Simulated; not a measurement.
## Cu2O (Cuprite): the dielectric response by several routes

Aim: the electronic dielectric constant of Cu2O (Cuprite) by perturbation theory, a sum over states and the RPA step of G0W0.

Main program and level: unnamed code; linear response on LDA, plane waves, PAW.

The database entry behind the starting cell differs from later determinations by our own check (0.1 to 0.3 % short, probably kX units), so it need not match the best structure at ambient conditions.

In doubt: one-shot GW on d or f shells is unsure (step 4), so the values of those runs are not to be relied on.

### 1. Starting point

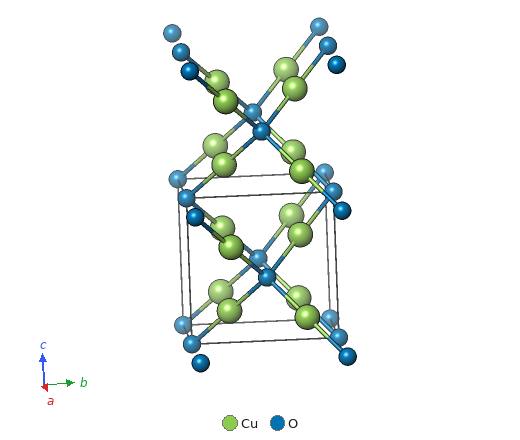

The cell as given, slightly off an axis (copper green, oxygen blue). 2×1×2 cells are drawn. Bonds to atoms that aren't drawn are left out. Some periodic images of atoms are drawn too.

The cell and positions come from the Crystallography Open Database and are kept as given unless a step says otherwise. The default PAW set here is soft_2. Its files were made with PBE.

### 2. Response to a homogeneous field

ε∞ sets how strongly the crystal screens. Perturbation theory gives it with local fields and without a sum over empty bands.

This step: dielectric response by perturbation theory, LDA, plane waves, PAW.

The input, input.yaml:

```yaml
crystal:
  lattice:
    - [4.26, 0.0, 0.0]
    - [0.0, 4.26, 0.0]
    - [0.0, 0.0, 4.26]
  atoms:
    - { symbol: Cu, position: [0.25, 0.25, 0.25] }
    - { symbol: Cu, position: [0.25, 0.75, 0.75] }
    - { symbol: Cu, position: [0.75, 0.75, 0.25] }
    - { symbol: Cu, position: [0.75, 0.25, 0.75] }
    - { symbol: O, position: [0.0, 0.0, 0.0] }
    - { symbol: O, position: [0.5, 0.5, 0.5] }
kpoints:
  mp_grid: { grid: [6, 6, 6] }
hamiltonian:
  xc: lda
scf:
  occupations: { method: fixed }
dielectric: {}
```

Command:

```
$ dft run input.yaml --threads 3 --pin off --max-ram 92160MiB --backend cuda --events-out ev --progress --plain --runs-dir out --devices 1 --max-vram 13GiB  # rebuilt from the run's record
```

Numbers of over 12 decimals in the logs are rounded to 6 here.

The program printed:

```text
GPUs: using 1 of 1 available (devices: 1).
Engine: dft, x86_64-unknown-linux-gnu
Pseudopotentials: kind: paw
Pseudopotential: Cu, paw, valence charge 19, recommended cutoff 420 eV (normal), Cu.paw
Pseudopotential: O, paw, valence charge 6, recommended cutoff 420 eV (normal), O.paw
Functional definition: SPW92
  exchange = slater_x
  correlation = pw_c
device memory: the entry about to start is reckoned to put 2.5 GiB on a device that reports 51.0 GiB free (of which the cap on the GPU budget leaves the run 13.0 GiB)
GPU FFT provider: cuFFT
GPU libraries: cuBLAS 13.8.2, cuFFT 12.4.0, cuSOLVER 12.3.4
Crystal: 6 atoms, lattice volume = 77.309 Å³
Basis set: ecut = 420 eV, 1503 PW (Γ), exchange–correlation on 60×60×60 points (8 copies of the dense FFT grid, shifted against one another)
Bands: 53, of which v1, the nominal top of the filled ones, is band 44 counted from 1 (43 counted from 0)
Symmetry: 48 space group operations
k-points: 40 of 216 (irreducible under 8 space group operations, time reversal used)
Non-local potential: Cu, projectors of the file, l = 0: 3, l = 1: 2, l = 2: 3, l = 3: 1
Non-local potential: O, projectors of the file, l = 0: 2, l = 1: 2, l = 2: 1
PAW form: soft (Blöchl's): semilocal exchange-correlation on the pseudo side does not see the compensation charge
PAW frozen core: Cu, regenerated for the run's functional, and the local potential with it (the file was generated under x = pbe(κ = 0.804, μ = 0.219515), c = pbe(β = 0.066725))
PAW frozen core: O, regenerated for the run's functional, and the local potential with it (the file was generated under x = pbe(κ = 0.804, μ = 0.219515), c = pbe(β = 0.066725))
PAW one-centre angular grid: Cu, 590 points (default); XC on 64 Gauss nodes
PAW one-centre angular grid: O, 110 points (default); XC on 64 Gauss nodes
Initial density: superposition of atomic densities (neutral atoms: chi_scale 0, normalization atom), corrected by the library's trained network
Initial wavefunctions: pseudopotential atomic-orbital guess
GPU buffer pool allocated for 27000 grid points (all kernels)
GPU transforms: local potential and band sums: pruned to the plane-wave sphere, on 30×30×30
Functional: x = slater, c = lda
SCF iter   1: F=—  HF=-27330.535002 eV  |F-HF|=—  |Δ(HF+E_count)|=         —  Δρ=2.37e-2  dr2=2.62e-1  ethr=1.77e-3  ⟨swp⟩=4.8  Hψ=6919  notcnv=0  defer=265
preconditioner: auto → Resta (q_TF=auto, 2.788 Å⁻¹)  ε∞=11.3  [insulator: Δε(μ)=0.528 eV  Ē_g=9.870 eV  n_scr=26 (ndim 8)  ℏωp=31.6 eV  f_vac=0.023  ε∞_Penn≈11.3]
SCF iter   2: F=—  HF=-27330.494334 eV  |F-HF|=—  |Δ(HF+E_count)|=   4.07e-2  Δρ=1.14e-2  dr2=5.91e-2  ethr=2.98e-4  ⟨swp⟩=2.0  Hψ=3578  notcnv=0  defer=263
SCF iter   3: F=—  HF=-27330.473282 eV  |F-HF|=—  |Δ(HF+E_count)|=   2.11e-2  Δρ=5.17e-3  dr2=1.01e-2  ethr=6.71e-5  ⟨swp⟩=2.4  Hψ=3542  notcnv=0  defer=272
SCF iter   4: F=—  HF=-27330.470958 eV  |F-HF|=—  |Δ(HF+E_count)|=   2.32e-3  Δρ=1.83e-3  dr2=1.29e-3  ethr=1.15e-5  ⟨swp⟩=2.4  Hψ=2916  notcnv=0  defer=274
SCF iter   5: F=—  HF=-27330.471110 eV  |F-HF|=—  |Δ(HF+E_count)|=   1.53e-4  Δρ=3.16e-4  dr2=5.79e-5  ethr=1.47e-6  ⟨swp⟩=2.6  Hψ=2935  notcnv=0  defer=168
SCF iter   6: F=—  HF=-27330.470580 eV  |F-HF|=—  |Δ(HF+E_count)|=   5.30e-4  Δρ=5.35e-5  dr2=1.24e-6  ethr=6.57e-8  ⟨swp⟩=2.1  Hψ=3004  notcnv=0  defer=120
SCF iter   7: F=—  HF=-27330.471196 eV  |F-HF|=—  |Δ(HF+E_count)|=   6.16e-4  Δρ=2.91e-5  dr2=3.77e-7  ethr=1.41e-9  ⟨swp⟩=2.0  Hψ=3600  notcnv=0  defer=120
SCF iter   8: F=—  HF=-27330.471196 eV  |F-HF|=—  |Δ(HF+E_count)|=   6.04e-8  Δρ=4.68e-6  dr2=1.71e-8  ethr=4.29e-10  ⟨swp⟩=2.0  Hψ=3720  notcnv=0  defer=120
SCF iter   9: F=—  HF=-27330.471196 eV  |F-HF|=—  |Δ(HF+E_count)|=   7.06e-9  Δρ=9.01e-7  dr2=5.33e-10  ethr=1.94e-11  ⟨swp⟩=2.4  Hψ=2866  notcnv=0  defer=120
SCF iter  10: F=-27330.471196 eV  HF=-27330.471196 eV  |F-HF|=1.82e-11  |Δ(HF+E_count)|=    0.00e0  Δρ=2.84e-7  dr2=4.45e-11  ethr=1.00e-12  ⟨swp⟩=8.3  Hψ=7333  notcnv=0
SCF 1 converged in 10 iterations: F = -27330.471196 eV  dr2 = 4.45e-11
  greatest PAW one-centre occupation: 1.000 electrons in one spin orbital (limit 2), on the Cu atom at site 3 (counted from 0), in its partial waves of l = 0
the response reads at least the filled bands of the reference SCF and the lowest empty band at each k-point, and that SCF's band table does not vouch for those bands. The notice of the band table in this run's record says why
device memory: the entry about to start is reckoned to put 0.1 GiB (of the 0.1 GiB reckoned in all, the device holds 0.1 GiB already) on a device that reports 52.0 GiB free (of which the cap on the GPU budget leaves the run 13.0 GiB)
device memory: the entry about to start is reckoned to put 1.5 GiB (of the 1.6 GiB reckoned in all, the device holds 0.1 GiB already) on a device that reports 52.0 GiB free (of which the cap on the GPU budget leaves the run 12.9 GiB)
DFPT response loops at Γ: preconditioner auto → Resta (q_TF=auto, 2.788 Å⁻¹)  ε∞=10.6 (no band partly filled); β = 1.00, the filter's whole step (`scf.mixing.beta` (0.50) is not read by the response loops at its default; to damp them type it under 1.00, their step now; it binds the ground state too); Broyden in place of MSR1
── the response to a field inside a basis, on 10×10×10 k-points: an SCF that follows is theirs, and a resumed run solves both again ──
device memory: the entry about to start is reckoned to put 0.3 GiB on a device that reports 65.9 GiB free (of which the cap on the GPU budget leaves the run 12.9 GiB)
GPU FFT provider: cuFFT
GPU libraries: cuBLAS 13.8.2, cuFFT 12.4.0, cuSOLVER 12.3.4
Bands: 45, of which v1, the nominal top of the filled ones, is band 44 counted from 1 (43 counted from 0)
k-points: 35
Initial density: handed on by an earlier stage of this run
Initial wavefunctions: pseudopotential atomic-orbital guess (no wavefunctions were taken with the density)
GPU buffer pool allocated for 27000 grid points (all kernels)
GPU transforms: band sums: pruned to the plane-wave sphere, on 30×30×30
Eigensolver: Dense (35 Hₖ)
SCF iter   1: F=—  HF=-27330.405099 eV  |F-HF|=—  |Δ(HF+E_count)|=         —  Δρ=4.55e-4  dr2=3.58e-5  ethr=1.00e-1
preconditioner: auto → Resta (q_TF=auto, 2.788 Å⁻¹)  ε∞=28.9  [insulator: Δε(μ)=0.567 eV  Ē_g=5.986 eV  n_scr=26 (ndim 8)  ℏωp=31.6 eV  f_vac=0.020  ε∞_Penn≈28.9]
SCF iter   2: F=—  HF=-27330.405089 eV  |F-HF|=—  |Δ(HF+E_count)|=   9.20e-6  Δρ=2.36e-4  dr2=2.31e-5  ethr=4.07e-8
SCF iter   3: F=—  HF=-27330.405087 eV  |F-HF|=—  |Δ(HF+E_count)|=   2.05e-6  Δρ=1.53e-4  dr2=7.29e-6  ethr=2.62e-8
SCF iter   4: F=—  HF=-27330.405085 eV  |F-HF|=—  |Δ(HF+E_count)|=   2.47e-6  Δρ=5.99e-5  dr2=1.64e-6  ethr=8.28e-9
SCF iter   5: F=—  HF=-27330.405084 eV  |F-HF|=—  |Δ(HF+E_count)|=   3.95e-7  Δρ=1.29e-5  dr2=1.16e-7  ethr=1.87e-9
SCF iter   6: F=-27330.405084 eV  HF=-27330.405084 eV  |F-HF|=2.82e-8  |Δ(HF+E_count)|=  4.18e-10  Δρ=6.48e-6  dr2=3.11e-8  ethr=1.31e-10
SCF 1 converged in 6 iterations: F = -27330.405084 eV  dr2 = 3.11e-8
device memory: the entry about to start is reckoned to put 0.1 GiB (of the 0.1 GiB reckoned in all, the device holds 0.1 GiB already) on a device that reports 66.1 GiB free (of which the cap on the GPU budget leaves the run 12.9 GiB)
device memory: the entry about to start is reckoned to put 1.6 GiB on a device that reports 66.0 GiB free (of which the cap on the GPU budget leaves the run 12.9 GiB)
DFPT response loops at Γ: preconditioner auto → Resta (q_TF=auto, 2.788 Å⁻¹)  ε∞=10.3 (no band partly filled); β = 1.00, the filter's whole step (`scf.mixing.beta` (0.50) is not read by the response loops at its default; to damp them type it under 1.00, their step now; it binds the ground state too); Broyden in place of MSR1
SCF converged after 10 iterations
Free energy (F): -27330.471196 eV
Harris-Foulkes:  -27330.471196 eV  (|F-HF|=1.82e-11)
Internal energy: -27330.471196 eV  (E = F + TS)
E sigma→0 (E₀):  -27330.471196 eV
Fermi energy:    10.535262 eV
--- Per-component energies (eV) ---
  E_band       = -1853.769446
  E_kinetic    = 1543.419451
  E_local      = -19744.812145  (includes V_loc(G=0)·N_el)
  E_nonlocal   = 1695.188060
  E_hartree    = 8596.766986
  E_xc         = -493.472183
  E_vxc        = -638.330706  (∫ρ·V_xc dr)
  E_paw        = -6679.300554  (= ΣΔE_a)
  E_vpaw       = -1902.774564  (= ΣTr[D̂ρ^β])
  E_aug_tail   = 0.005857  (compensation charges beyond the density's cutoff)
  E_ewald      = -12250.259150
  E_core_change = 1.992483  (= ΣΔE_core)
  E_smearing   = -0.000000  (= −TS)
  E_closure    = 0.000000  (closes the sum)
  Σ components = -27330.471196   (vs F -27330.471196, Δ=0.00e0)
--- Band table (eV; the first three rows and the last of 40) ---
  k-point 0: bands = [... 40 lower, 8.9854, 10.5353, 10.5353, 10.5353, 11.0728, 11.7402, 11.7402, 18.3829, ... 5 higher]
  k-point 1: bands = [... 40 lower, 8.9619, 9.6684, 10.4653, 10.4653, 11.3143, 12.1801, 12.6628, 17.9379, ... 5 higher]
  k-point 2: bands = [... 40 lower, 9.1396, 9.1396, 10.2766, 10.2766, 11.9687, 13.2630, 13.2742, 16.5200, ... 5 higher]
  k-point 39: bands = [... 40 lower, 9.5189, 9.9691, 9.9691, 9.9691, 12.9546, 12.9546, 12.9546, 15.3790, ... 5 higher]
--- Dielectric response (ions clamped): 3 representative field directions + reference, inside a basis on a mesh of 1000 k-points (Σ response iterations 12) ---
  ε∞ (high-frequency dielectric tensor):
        9.123728     0.000000     0.000000
        0.000000     9.123728     0.000000
        0.000000     0.000000     9.123728
  Born effective charges Z* (e; rows j = field, columns β = displacement):
    site 0:
         0.81517    0.39544    0.39544
         0.39544    0.81517    0.39544
         0.39544    0.39544    0.81517
    site 1:
         0.81517   -0.39544   -0.39544
        -0.39544    0.81517    0.39544
        -0.39544    0.39544    0.81517
    site 2:
         0.81517    0.39544   -0.39544
         0.39544    0.81517   -0.39544
        -0.39544   -0.39544    0.81517
    site 3:
         0.81517   -0.39544    0.39544
        -0.39544    0.81517   -0.39544
         0.39544   -0.39544    0.81517
    site 4:
        -1.63035    0.00000   -0.00000
         0.00000   -1.63035   -0.00000
        -0.00000    0.00000   -1.63035
    site 5:
        -1.63035    0.00000   -0.00000
         0.00000   -1.63035   -0.00000
         0.00000    0.00000   -1.63035
  Z* charge neutrality: 2.448e-3 e pre-enforcement
  solved inside a basis spanned on kpoints, on 10×10×10 k-points transformed towards the longest dipole: ε∞ is read to err by 2.9e-2, Z* by 2.1e-2 e (field_mesh: kpoints solves on kpoints); Z* is corrected for what the basis lacks
```

It took 32 s on 1 × NVIDIA H100 80GB HBM3 (shared by 6 runs) with 3 threads of AMD EPYC 7R13 (Zen 3), shared host; peak memory 1.6 GiB.

Reading the cycles: dr2 is the Hartree energy of the density residual (eV), the measure of convergence; HF is the Harris–Foulkes estimate of the energy, which meets the free energy F at convergence.

This step gave:

| Property | Result |
| --- | --- |
| stated error of ε∞ | 0.029 |

One over ε∞ averages 0.11, well under the quarter of exact exchange in PBE0, which by this rule of thumb may open the gap too far.

High-frequency dielectric tensor:

```
9.12 0.00 0.00
0.00 9.12 0.00
0.00 0.00 9.12
```

Born effective charge (e), principal values of the symmetric part by kind of site:

```tsv
atom	atoms with these values	low	middle	high	mean
Cu1	4	0.42	0.42	1.61	0.82
O5	2	-1.63	-1.63	-1.63	-1.63
```

In full for Cu1:

```
0.82 0.40 0.40
0.40 0.82 0.40
0.40 0.40 0.82
```

### 3. Independent-particle spectrum

The independent-particle spectrum shows where the oscillator strength lies, before excitons and local fields.

This step: independent-particle optics on LDA, plane waves, PAW.

input.yaml: that of step 2 with these lines changed.

```diff
@@ -18,2 +18,4 @@
   occupations: { method: fixed }
-dielectric: {}
+  n_extra_bands: 52
+output:
+  optics: { e_range: [0, 25], de: 0.1, sigma: 0.2 }
```

The program printed:

```text
[...]
GPUs: using 1 of 1 available (devices: 1).
[...]
GPU FFT provider: cuFFT
GPU libraries: cuBLAS 13.8.2, cuFFT 12.4.0, cuSOLVER 12.3.4
Crystal: 6 atoms, lattice volume = 77.309 Å³
Basis set: ecut = 420 eV, 1503 PW (Γ)
Bands: 96, of which v1, the nominal top of the filled ones, is band 44 counted from 1 (43 counted from 0)
[... 1 set-up line as in the run before ...]
[...]
k-points: 20 of 216
[...]
GPU buffer pool allocated for 27000 grid points (all kernels)
[...]
SCF iter   1: F=—  HF=-27330.534294 eV  |F-HF|=—  |Δ(HF+E_count)|=         —  Δρ=2.37e-2  dr2=2.62e-1  ethr=1.77e-3  ⟨swp⟩=4.2  Hψ=6168  notcnv=0  defer=973
[...]
SCF iter   9: F=-27330.471193 eV  HF=-27330.471193 eV  |F-HF|=0.00e0  |Δ(HF+E_count)|=  4.73e-11  Δρ=9.44e-8  dr2=5.68e-12  ethr=1.00e-12  ⟨swp⟩=11.3  Hψ=13742  notcnv=0
SCF 1 converged in 9 iterations: F = -27330.471193 eV  dr2 = 5.68e-12
[...]
Optics k sum: 0 of 20 k-points
Optics k sum: 1 of 20 k-points
[...]
Optics k sum: 20 of 20 k-points
[...]
SCF converged after 9 iterations
Free energy (F): -27330.471193 eV
[...]
Internal energy: -27330.471193 eV  (E = F + TS)
E sigma→0 (E₀):  -27330.471193 eV
Fermi energy:    10.535260 eV
[...]
--- Band table (eV; the first three rows and the last of 20) ---
  k-point 0: bands = [... 40 lower, 8.9854, 10.5353, 10.5353, 10.5353, 11.0728, 11.7402, 11.7402, 18.3829, ... 48 higher]
  k-point 1: bands = [... 40 lower, 8.9619, 9.6684, 10.4653, 10.4653, 11.3143, 12.1801, 12.6628, 17.9379, ... 48 higher]
  k-point 2: bands = [... 40 lower, 9.1396, 9.1396, 10.2766, 10.2766, 11.9687, 13.2630, 13.2742, 16.5200, ... 48 higher]
  k-point 19: bands = [... 40 lower, 9.5189, 9.9691, 9.9691, 9.9691, 12.9546, 12.9546, 12.9546, 15.3790, ... 48 higher]
```

Elapsed: 26 s, on 1 × NVIDIA H100 80GB HBM3 (shared by 6 runs) with 3 threads; peak memory 1.6 GiB; 43 s of CPU time.

Numbers from this step:

| Quantity | Value |
| --- | --- |
| ε∞ without local fields (xx, yy, zz) | 9.603, 9.603, 9.603 |
| electrons in the f-sum (xx, yy, zz) | 29.10, 29.10, 29.10 |
| bands in the explicit sum (the static value is completed to all bands) | 96 |

The sum gives ε∞ = 9.60 without local fields.

The ε₂, xx=yy=zz has structure finer than the step of the table below, so its rows give means over 2 eV, whole bins alone (the curve runs from 0 to 25 eV). Peaks (eV: height): 3.0: 14.9, 3.9: 13.1.

Independent particles, no local fields, Gaussian width 0.2 eV. The ε₂, xx=yy=zz by photon energy; means over each step:

```tsv
photon energy (eV)	ε₂, xx=yy=zz
2	5.10
4	10.0
6	3.40
8	3.02
10	2.09
12	1.68
14	1.22
16	1.07
18	1.07
20	0.745
22	0.586
24	0.555
```

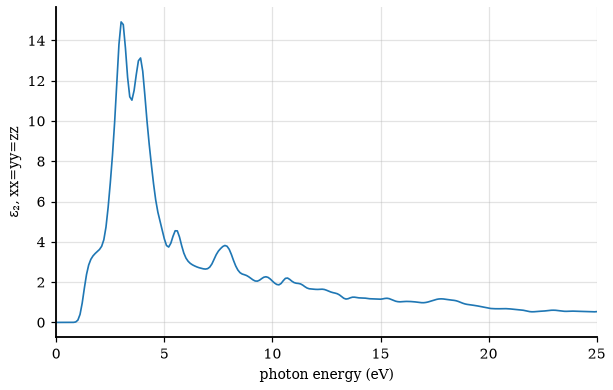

ε₂, xx=yy=zz against photon energy.

Independent particles, no local fields, Gaussian width 0.2 eV. Loss function, xx=yy=zz against photon energy; read off at these points:

```tsv
photon energy (eV)	loss function, xx=yy=zz
0.0	0
1.0	9.4e-4
2.0	0.0240
3.0	0.0482
4.0	0.0801
5.0	0.223
6.0	0.310
6.6	0.355
7.0	0.327
8.0	0.275
9.0	0.454
10.0	0.480
11.0	0.497
12.0	0.589
13.0	0.689
13.3	0.802
14.0	0.730
15.0	0.728
15.7	0.810
16.0	0.773
17.0	0.738
18.0	0.740
19.0	0.977
20.0	1.08
21.0	0.988
22.0	0.903
23.0	0.806
24.0	0.782
25.0	0.732
```

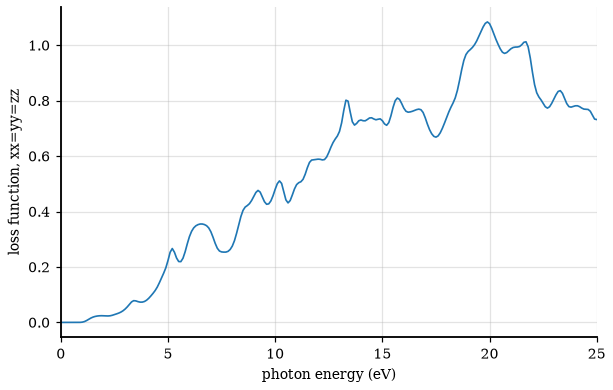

Loss function, xx=yy=zz against photon energy.

### 4. RPA screening from the G0W0 run

Now the one-shot GW correction: screening in the RPA, then the self-energy of the levels asked for.

This step: G0W0 on LDA, plane waves, PAW.

input.yaml, the sections that differ from step 3:

```yaml
kpoints:
  mp_grid: { grid: [4, 4, 4] }
scf:
  occupations: { method: fixed }
gw:
  n_empty_bands: 612
  ecut_chi: 230.0
  qp_bands: [v2, c2]
  qp_kpoints: band_edges
  screening: { model: contour_deformation }
# crystal, hamiltonian: as in step 3
# output: removed
```

The program printed:

```text
GPUs: using 1 of 1 available (devices: 1).
[...]
GPU FFT provider: cuFFT
GPU libraries: cuBLAS 13.8.2, cuFFT 12.4.0, cuSOLVER 12.3.4
Crystal: 6 atoms, lattice volume = 77.309 Å³
Basis set: ecut = 420 eV, 1503 PW (Γ)
Bands: 53, of which v1, the nominal top of the filled ones, is band 44 counted from 1 (43 counted from 0)
[... 1 set-up line as in the run before ...]
[...]
k-points: 10 of 64
[...]
1    46     12.6618   -10.1361    -3.3423   -13.7890  0.7556    12.9753    12.9723  root
[...]
9    43      9.9741   -41.5416     7.0747   -34.3285  0.6440     9.8347     9.8356  root
     9    44      9.9741   -41.5416     7.0747   -34.3285  0.6440     9.8347     9.8356  root
     9    45     12.9559    -9.2536    -3.9465   -13.5911  0.7465    13.3524    13.3470  root
     9    46     12.9559    -9.2536    -3.9465   -13.5911  0.7465    13.3524    13.3470  root
[key lines of the parts left out:]
SCF converged after 8 iterations
Free energy (F): -27330.460432 eV
Fermi energy:    10.541235 eV
```

It took 40 s on 1 × NVIDIA H100 80GB HBM3 (shared by 6 runs) with 3 threads; peak memory 2 GiB; 63 s of CPU time.

Numbers from this step:

| Item | Value |
| --- | --- |
| bands summed | 656 |
| RPA ε∞ on this mesh (eigenvalues) | 11.33, 11.33, 11.33 |
| plane waves in the screening matrix | 619 |
| G0W0 gap on the mesh | 1.383 eV |
| k of the valence top | 0, 0, 0 |
| k of the conduction bottom | 0, 0, 0 |
| starting gap on the mesh | 0.5375 eV |
| least direct G0W0 gap on the computed points | 1.383 eV |

The gap on the mesh goes from 0.54 eV to 1.38 eV, a correction of +0.85 eV. Between the two edge states, bare exchange in place of the xc potential would open the gap by 8.70 eV, and correlation takes back 7.86 eV.

Mean over the mesh in bins of 0.25 1/Å. Static inverse dielectric function, diagonal against length of q+G:

```tsv
length of q+G (Å⁻¹)	static inverse dielectric function, diagonal
0.37	0.148
0.77	0.229
1.24	0.354
1.50	0.427
1.98	0.556
2.51	0.682
2.98	0.771
3.25	0.808
3.76	0.862
4.25	0.898
4.76	0.924
5.00	0.933
5.50	0.948
6.00	0.960
6.50	0.969
6.75	0.973
7.25	0.979
7.70	0.983
```

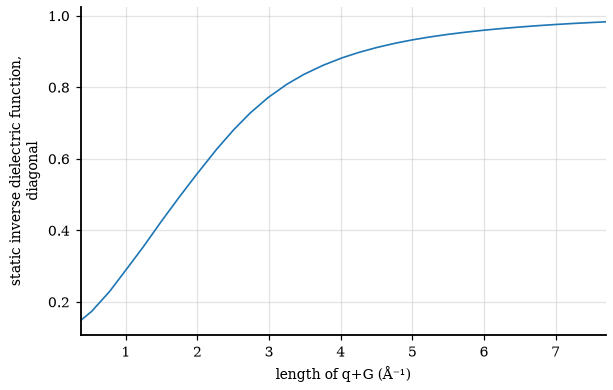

Static inverse dielectric function, diagonal, plotted against length of q+G.

### 5. The values together

Times are wall times on 1 × NVIDIA H100 80GB HBM3 (shared by 6 runs) with 3 threads of AMD EPYC 7R13 (Zen 3), shared host, good to a factor of about two.

```tsv
method	mesh	ε∞, low	middle	high	mean	time
perturbation theory (local fields and xc kernel)	6×6×6 (response on 1000 points)	9.12	9.12	9.12	9.12	32 s
sum over states (no local fields)	6×6×6	9.60	9.60	9.60	9.60	26 s
RPA with local fields, on the GW mesh	4×4×4	11.33	11.33	11.33	11.33	40 s
```

### 6. Results

```json
{"perturbation theory (local fields and xc kernel)": "9.12, 9.12, 9.12", "sum over states (no local fields)": "9.60, 9.60, 9.60", "RPA with local fields, on the GW mesh": "11.33, 11.33, 11.33"}
```

**Reading.** Mean Born effective charge: Cu1 0.82, O5 -1.63 e. Distinct peaks of the ε₂, xx=yy=zz stand at 3.0 and 3.9 eV; the one at 3 eV is strongest. Distinct peaks of the loss function, xx=yy=zz stand at 15.7 and 19.9 eV; the one at 19.9 eV is strongest. The sum without local fields gives 9.60 in the mean against 9.12 by perturbation theory; local fields lower ε∞ and the xc kernel gives part of it back, though the sum also carries the error of its own mesh. The RPA values on the 4×4×4 mesh average 1.24 times those of perturbation theory (means 11.33 and 9.12). Without the xc kernel RPA should lie a little lower; it lies higher here. Perturbation theory sums its response on a denser mesh of its own, so the coarser sum of the GW run is the likely cause. LDA usually puts the gap too low, which tends to raise ε∞. Ions are clamped, so the lattice part of the static constant is not in these numbers.

[Paths, hosts, dates, memory and timing lines, banners, echoed tables and standing remarks are left out of the program output.]

[Logs are printed without paths, hosts, clocks, repeated set-up lines and the standing remarks that a program may print on its own settings, such as how far it seeks lower states.]

[Runs of the session that timed out or met a known fault of the program may be left out.]

[Cells called generated may have been cut or substituted from an entry of the Crystallography Open Database or the Materials Project.]

[Hosts, paths, dates, database ids (printed as entryN), source tags and the programs' standing remarks are cut or masked in the printed files.]
